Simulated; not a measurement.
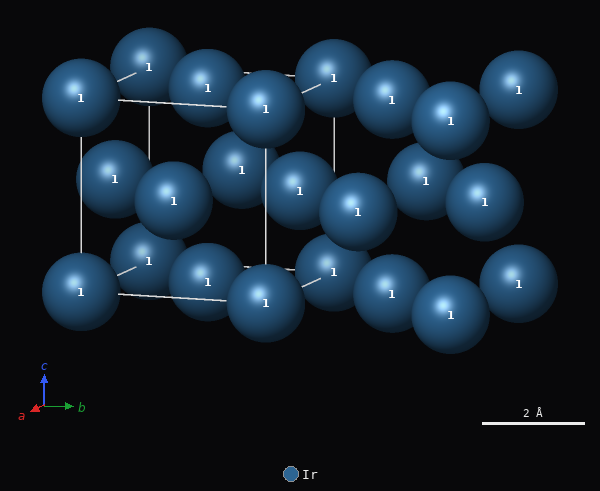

Figure 1. The structure as given in the input (spheres-only view of the cell 4 times as large as that of the calculation, set on its symmetry axes, repeated 1 × 2 × 1, seen slightly off an axis; atoms are numbered from 1 in the order of the input).

Single-point calculation, with input and output: Ir

The run: single-point calculation of Ir (1 atom in the cell). Method and program: DFT HSE06, scalar-relativistic, plane waves, PAW, no spin polarisation (unnamed code).

The structure derives from an entry of the Crystallography Open Database. Figures and captions count atoms from 1; the log counts them from 0 in places.

## Input file
```yaml
crystal:
  lattice:
    - [0.0, 1.9353304885, 1.9353304885]
    - [1.9353304885, 0.0, 1.9353304885]
    - [1.9353304885, 1.9353304885, 0.0]
  atoms:
    - { symbol: Ir, position: [0.0, 0.0, 0.0] }
basis:
  ecutwfc: 420
kpoints:
  mp_grid: { grid: [12, 12, 12] }
  band_path:
    path:
      - [[0.0, 0.0, 0.0], [0.5, 0.0, 0.5], [0.625, 0.25, 0.625]]
      - [[0.375, 0.375, 0.75], [0.0, 0.0, 0.0], [0.5, 0.5, 0.5], [0.5, 0.25, 0.75], [0.5, 0.0, 0.5]]
    npoints: 4
hamiltonian:
  xc: hse06
scf:
  occupations: { method: gaussian, width: 0.1 }
output:
  forces: true
  stress: true
  eigenvalues: true
  populations: true
  dos: { projected: true, de: 0.02 }
  bader: false
```

Run on 2 threads of Arm Neoverse V1, 24 GiB of memory available, shared host.

Launched with:
```bash
dft run input.yaml --threads 2 --pin off --max-ram 5120MiB --backend cpu --events-out ev --progress --plain --runs-dir out
```

## Output
```
Warning: output.stress: scf.convergence.dr2_threshold = 1e-7 eV (the SCF's general default) is looser than the 1e-10 eV advised for a printed stress (1e-10 eV for each atom of the cell: 1). What an SCF threshold leaves in a stress goes as its square root, and in the free energy as the threshold itself, and one threshold admits the most on a small cell: of the crystals measured, under no hybrid functional and no lock of the moments, on runs that ended without the residual-converged pass, on stresses that held no estimate of that error, the worst erred by over 100 MPa in a component at 1e-7 eV an atom and by under 5 at 1e-10. Set scf.convergence.dr2_threshold to 1e-10 eV or tighter. The threshold is an SCF's pass mark: one that does not reach it within its budget of iterations ends unconverged, or closes short of it on a stop that the run arms, and scf.convergence.dr2_threshold's page says what that costs each kind of run
Warning: output.stress: scf.exx.energy_threshold = 1e-6 eV is looser than the 1e-8 eV advised for a stress under a hybrid functional (1e-8 eV for each atom of the cell: 1). Every SCF of the exchange loop can meet its threshold on dr2 while the loop round them stops early: no threshold on dr2 bounds what that leaves in the stress. Set scf.exx.energy_threshold to 1e-8 eV or tighter. The threshold is the loop's pass mark: a loop that does not reach it within its budget of cycles ends unconverged, and scf.exx.energy_threshold's page has the law
Engine: dft, aarch64-unknown-linux-gnu
Pseudopotentials: kind: paw
Pseudopotential: Ir, paw, valence charge 17, recommended cutoff 420 eV (normal), Ir.paw
Functional definition: HSE06
  parameter a = 0.25
  parameter omega = 0.11/bohr
  exchange = pbe_x - a*pbe_x_sr(omega) + a*exact_x_sr(omega)
  correlation = pbe_c
Crystal: 1 atoms, lattice volume = 14.498 Å³
Basis set: ecut = 420 eV, 283 PW (Γ), exchange–correlation on 40×40×40 points (8 copies of the dense FFT grid, shifted against one another)
Bands: 13, of which v1, the nominal top of the filled ones, is band 9 counted from 1 (8 counted from 0)
Symmetry: 48 space group operations
Space group: Fm-3m (ITA 225), of the structure as read, at distance tolerance 2.4e-5 Å
k-points: 72 of 1728
Non-local potential: Ir, projectors of the file, l = 0: 3, l = 1: 2, l = 2: 2, l = 3: 1
PAW form: soft (Blöchl's): semilocal exchange-correlation on the pseudo side does not see the compensation charge
PAW frozen core: Ir, regenerated for the run's functional, and the local potential with it (the file was generated under x = pbe(κ = 0.804, μ = 0.2195149727645171), c = pbe(β = 0.06672455060314922))
PAW one-centre angular grid: Ir, 590 points (default); XC on 64 Gauss nodes
Initial density: superposition of atomic densities (neutral atoms: chi_scale 0, normalization atom), corrected by the library's trained network
Initial wavefunctions: pseudopotential atomic-orbital guess
Functional: x = pbe(κ = 0.804, μ = 0.2195149727645171), c = pbe(β = 0.06672455060314922), warm-up for x = pbe(κ = 0.804, μ = 0.2195149727645171) + 0.25 (exact − pbe) at short range (hse, ω = 0.20786987370883472 Å⁻¹), c = pbe(β = 0.06672455060314922); HSE06 as pw.x's `hse` composes it (authors' and Libxc's form: `xc: wpbeh`)
SCF iter   1: F=—  HF=-11935.327877 eV  |F-HF|=—  |Δ(HF+E_count)|=         —  Δρ=7.32e-3  dr2=4.89e-3  ethr=1.77e-3  ⟨swp⟩=6.6  Hψ=3865  notcnv=0
preconditioner: auto → none  [metal: Δε(μ)=0.093 eV  Ē_g=13.957 eV  σ=0.100 eV  W_gap=0.43  n_scr=0 (ndim 8)  ℏωp=29.3 eV  f_vac=0.000  D(μ)=0.57/eV (n_scr^D=0)]
iter 2 solved again at ethr=9.48e-7 eV; its pass at ethr=2.88e-5 eV (dr2=1.61e-4 eV) is discarded
SCF iter   2: F=—  HF=-11935.327032 eV  |F-HF|=—  |Δ(HF+E_count)|=   8.46e-4  Δρ=2.24e-3  dr2=1.60e-4  ethr=9.48e-7  ⟨swp⟩=2.0  Hψ=3502  notcnv=0
SCF iter   3: F=—  HF=-11935.327227 eV  |F-HF|=—  |Δ(HF+E_count)|=   1.95e-4  Δρ=1.20e-3  dr2=3.28e-5  ethr=9.43e-7  ⟨swp⟩=2.0  Hψ=1570  notcnv=0
SCF iter   4: F=—  HF=-11935.327319 eV  |F-HF|=—  |Δ(HF+E_count)|=   9.28e-5  Δρ=1.33e-4  dr2=4.24e-7  ethr=1.93e-7  ⟨swp⟩=3.0  Hψ=1843  notcnv=0
SCF iter   5: F=—  HF=-11935.327320 eV  |F-HF|=—  |Δ(HF+E_count)|=   1.11e-6  Δρ=6.01e-6  dr2=1.31e-9  ethr=2.50e-9  ⟨swp⟩=3.0  Hψ=1910  notcnv=0
SCF iter   6: F=-11935.327320 eV  HF=-11935.327320 eV  |F-HF|=2.36e-11  |Δ(HF+E_count)|=   1.19e-9  Δρ=9.86e-7  dr2=4.82e-11  ethr=7.70e-12  ⟨swp⟩=3.0  Hψ=1973  notcnv=0
SCF 1 converged in 6 iterations: F = -11935.327320 eV  dr2 = 4.82e-11
  greatest PAW one-centre occupation: 1.000 electrons in one spin orbital (limit 2), on the Ir atom at site 0 (counted from 0), in its partial waves of l = 0
Initial density: handed on by an earlier stage of this run
Initial wavefunctions: those handed on with the density
Functional: x = pbe(κ = 0.804, μ = 0.2195149727645171) + 0.25 (exact − pbe) at short range (hse, ω = 0.20786987370883472 Å⁻¹), c = pbe(β = 0.06672455060314922); HSE06 as pw.x's `hse` composes it (authors' and Libxc's form: `xc: wpbeh`)
Exchange kernel: α = 0.2500, screened, ω = 0.2079 Å⁻¹, Wigner–Seitz truncation, v(0) = 1046.9316 eV·Å³, q-mesh 12×12×12, nearest image of the exchange supercell L = 32.84 Å, pair-density grid 12×12×12, without the augmentation charges, whose exchange is taken in its separable form by FFT convolution over the k-point mesh (sized by the pseudopotential files, 15×15×15 at the most), smooth part of the exact exchange by density-matrix convolution
Frozen-core exchange: fock
iter 1 solved again at ethr=1.60e-5 eV; its pass at ethr=1.00e-1 eV (dr2=2.71e-3 eV) is discarded
SCF iter   1: F=—  HF=-11936.919599 eV  |F-HF|=—  |Δ(HF+E_count)|=         —  Δρ=8.07e-3  dr2=3.05e-3  ethr=1.60e-5  ⟨swp⟩=4.0  Hψ=4103  notcnv=0
preconditioner: auto → none  [metal: Δε(μ)=0.097 eV  Ē_g=15.470 eV  σ=0.100 eV  W_gap=0.47  n_scr=0 (ndim 8)  ℏωp=29.3 eV  f_vac=0.000  D(μ)=0.58/eV (n_scr^D=0)]
SCF iter   2: F=—  HF=-11936.918545 eV  |F-HF|=—  |Δ(HF+E_count)|=   1.05e-3  Δρ=3.34e-3  dr2=1.16e-3  ethr=1.60e-5  ⟨swp⟩=2.8  Hψ=1675  notcnv=0
SCF iter   3: F=—  HF=-11936.922019 eV  |F-HF|=—  |Δ(HF+E_count)|=   3.47e-3  Δρ=2.86e-3  dr2=2.97e-4  ethr=1.78e-6  ⟨swp⟩=3.0  Hψ=2147  notcnv=0
SCF iter   4: F=—  HF=-11936.921936 eV  |F-HF|=—  |Δ(HF+E_count)|=   8.28e-5  Δρ=7.43e-4  dr2=9.17e-5  ethr=1.23e-6  ⟨swp⟩=2.0  Hψ=1566  notcnv=0
SCF iter   5: F=—  HF=-11936.922199 eV  |F-HF|=—  |Δ(HF+E_count)|=   2.63e-4  Δρ=6.67e-4  dr2=1.99e-5  ethr=9.20e-8  ⟨swp⟩=3.0  Hψ=2178  notcnv=0
SCF iter   6: F=-11936.922219 eV  HF=-11936.922219 eV  |F-HF|=4.21e-7  |Δ(HF+E_count)|=   2.06e-5  Δρ=1.79e-4  dr2=3.28e-6  ethr=6.63e-8  ⟨swp⟩=2.0  Hψ=1602  notcnv=0
SCF 2 stopped early in 6 iterations: F = -11936.922219 eV  dr2 = 3.28e-6
hybrid outer 1: dexx = +4.972e-3 eV, tail = 2.06e-5 eV
Exchange kernel: α = 0.2500, screened, ω = 0.2079 Å⁻¹, Wigner–Seitz truncation, v(0) = 1046.9316 eV·Å³, q-mesh 12×12×12, nearest image of the exchange supercell L = 32.84 Å, pair-density grid 12×12×12, without the augmentation charges, whose exchange is taken in its separable form by FFT convolution over the k-point mesh (sized by the pseudopotential files, 15×15×15 at the most), smooth part of the exact exchange by density-matrix convolution
Frozen-core exchange: fock
SCF iter   1: F=—  HF=-11936.922210 eV  |F-HF|=—  |Δ(HF+E_count)|=         —  Δρ=7.65e-5  dr2=2.62e-7  ethr=6.06e-7  ⟨swp⟩=3.4  Hψ=2285  notcnv=0
preconditioner: auto → none  [metal: Δε(μ)=0.047 eV  Ē_g=15.482 eV  σ=0.100 eV  W_gap=0.25  n_scr=0 (ndim 8)  ℏωp=29.3 eV  f_vac=0.000  D(μ)=0.65/eV (n_scr^D=8)]
SCF iter   2: F=—  HF=-11936.922210 eV  |F-HF|=—  |Δ(HF+E_count)|=   4.88e-7  Δρ=4.70e-5  dr2=5.91e-8  ethr=8.62e-10  ⟨swp⟩=3.0  Hψ=2100  notcnv=0
SCF iter   3: F=-11936.922210 eV  HF=-11936.922210 eV  |F-HF|=2.31e-9  |Δ(HF+E_count)|=   4.50e-8  Δρ=1.39e-5  dr2=4.31e-9  ethr=2.55e-10  ⟨swp⟩=3.1  Hψ=1798  notcnv=0
SCF 3 converged in 3 iterations: F = -11936.922210 eV  dr2 = 4.31e-9
  Residual-converged pass: ⟨swp⟩=3.0  Hψ=1843  notcnv=0  max |occ|·‖R‖ = 2.4e-6 eV (tolerance 2.4e-6 eV)  dr2=4.31e-9  dr2_onsite=4.25e-10  max |Δocc| = 1.0e-12
```

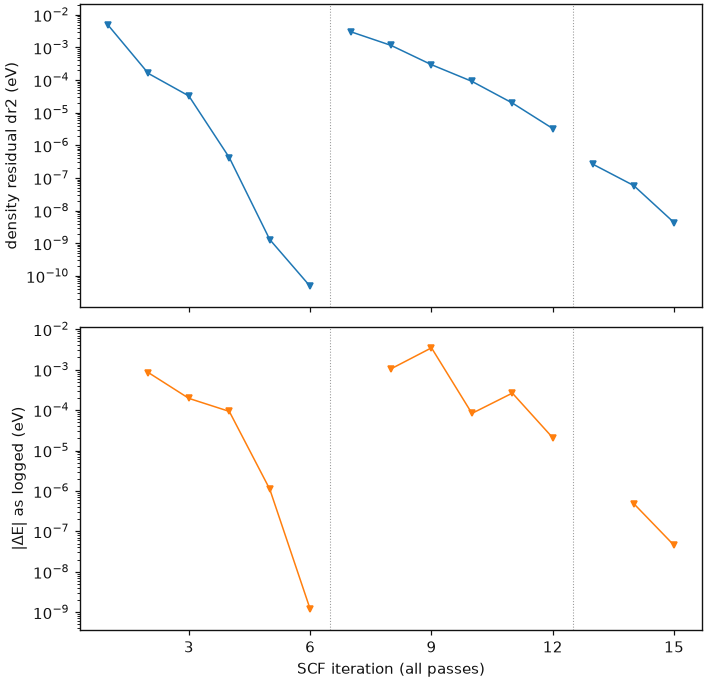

Figure 2. Convergence of the self-consistent field: density residual dr2 and size of the energy change against the SCF iteration. The run starts with a semilocal functional; after that each stretch between dotted lines is one SCF of the hybrid functional between two exact rebuilds of the exchange operator by the outer loop. Early passes are stopped at a loose threshold. The passes take 6, 6 and 3 iterations.

```
hybrid outer 2: dexx = +1.026e-6 eV, tail = 2.55e-8 eV, Δε = 3.03e-3 eV (about 1.19e-4 eV left of the loop's levels)
NSCF: frozen V_eff on 26 k-points
hybrid SCF converged: 2 outer / 9 inner (+6 warm-up), last move |dexx| = 1.03e-6 eV, tail = 2.55e-8 eV
Stability not checked: this state was not tested for a lower state beside it, because the functional holds exact exchange (a hybrid, or Hartree-Fock), whose exchange loop this test does not read (fock_operator; see scf.lower_state_search)
Free energy (F): -11936.922211 eV
Frozen-core exchange: fock
Harris-Foulkes:  -11936.922211 eV  (|F-HF|=2.31e-9)
Internal energy: -11936.918962 eV  (E = F + TS)
E sigma→0 (E₀):  -11936.920586 eV
Entropy (-TS):   -0.003249 eV (-3.249 meV/atom)
Fermi energy:    24.632243 eV
--- Per-component energies (eV) ---
  E_band       = -132.472080
  E_kinetic    = 621.531693
  E_local      = -1088.649094  (includes V_loc(G=0)·N_el)
  E_nonlocal   = 73.541885
  E_hartree    = 415.384779
  E_xc         = -213.050473
  E_vxc        = -237.001556  (∫ρ·V_xc dr)
  E_exx        = -56.846485  (= α·E_x^exact, valence–valence)
  E_paw        = -9221.949270  (= ΣΔE_a)
  E_vpaw       = -218.970638  (= ΣTr[D̂ρ^β])
  E_aug_tail   = 0.000053  (compensation charges beyond the density's cutoff)
  E_ewald      = -2464.681403
  E_core_change = -2.200646  (= ΣΔE_core)
  E_smearing   = -0.003249  (= −TS)
  E_closure    = 0.000000  (closes the sum)
  Σ components = -11936.922211   (vs F -11936.922211, Δ=1.82e-12)
--- Forces (eV/Å), atoms counted from 1 ---
  atom   1  Ir     0.00000000     0.00000000    -0.00000000
  max |Σ_I F_I| component: 3.29e-32 eV/Å
--- Stress (GPa, compression-positive) ---
      -13.817867       0.000000       0.000000
       -0.000000     -13.817867       0.000000
       -0.000000       0.000000     -13.817867
  P = ⅓ Tr σ = -13.8179 GPa (-138.179 kbar)
--- Band table (eV; the first three rows and the last of 72) ---
  k-point 0: bands = ["-72.5019", "-27.5643", "-27.5643", "-27.5643", "12.7393", "20.2890", "20.2890", "20.2890", "22.9175", "22.9175", "39.3164", "44.9391", "44.9391"]
  k-point 1: bands = ["-72.4971", "-27.6253", "-27.5731", "-27.5731", "13.0745", "20.1277", "20.4364", "20.4364", "22.8463", "22.8463", "39.8549", "43.6397", "45.4603"]
  k-point 2: bands = ["-72.4837", "-27.7904", "-27.5970", "-27.5970", "13.9875", "19.8143", "20.7129", "20.7129", "22.8376", "22.8376", "40.9910", "41.6253", "46.9303"]
  k-point 71: bands = ["-72.4043", "-28.1518", "-28.1518", "-27.9032", "17.6719", "19.3187", "19.3187", "22.4668", "26.5109", "33.7161", "34.4920", "34.4920", "38.8348"]
--- Löwdin populations: 1 site ---
  site symbol       q [e]
     0     Ir     16.7948
  spilling = 0.012068 (of n_electrons = 17.000000)
```

## File populations.tsv
```
# site	symbol	l	j	q
# orbitals = lowdin
# n_electrons = 17.000000
# spilling = 0.012068
0	Ir	0_5S	-	1.990307
0	Ir	0_6S	-	0.954290
0	Ir	1_5P	-	5.996844
0	Ir	2_5D	-	7.853404
```

## Key numbers

```json
{"quantity": "outcome", "value": "converged"}
{"quantity": "space group (tolerance 0.01 Å)", "value": "Fm-3m (225)"}
{"quantity": "electrons treated", "value": "17"}
{"quantity": "free energy", "value": "−11936.9222 eV"}
{"quantity": "Fermi energy", "value": "24.632 eV"}
{"quantity": "gap on the k-point mesh", "value": "none (metallic)"}
{"quantity": "pressure", "value": "−13.82 GPa"}
{"quantity": "largest force (length of the vector)", "value": "under 0.001 eV/Å"}
{"quantity": "wall time", "value": "3.5 min (CPU time 6.8 min)"}
{"quantity": "peak memory", "value": "2.2 GiB"}
```

The program warns: the exchange loop's threshold is looser than advised for the stress; the SCF threshold is looser than advised for the printed stress. Spin–orbit coupling is left out, which matters for Ir. The cell is under a tension of 13.8 GPa at this level, so it is not at its equilibrium volume.
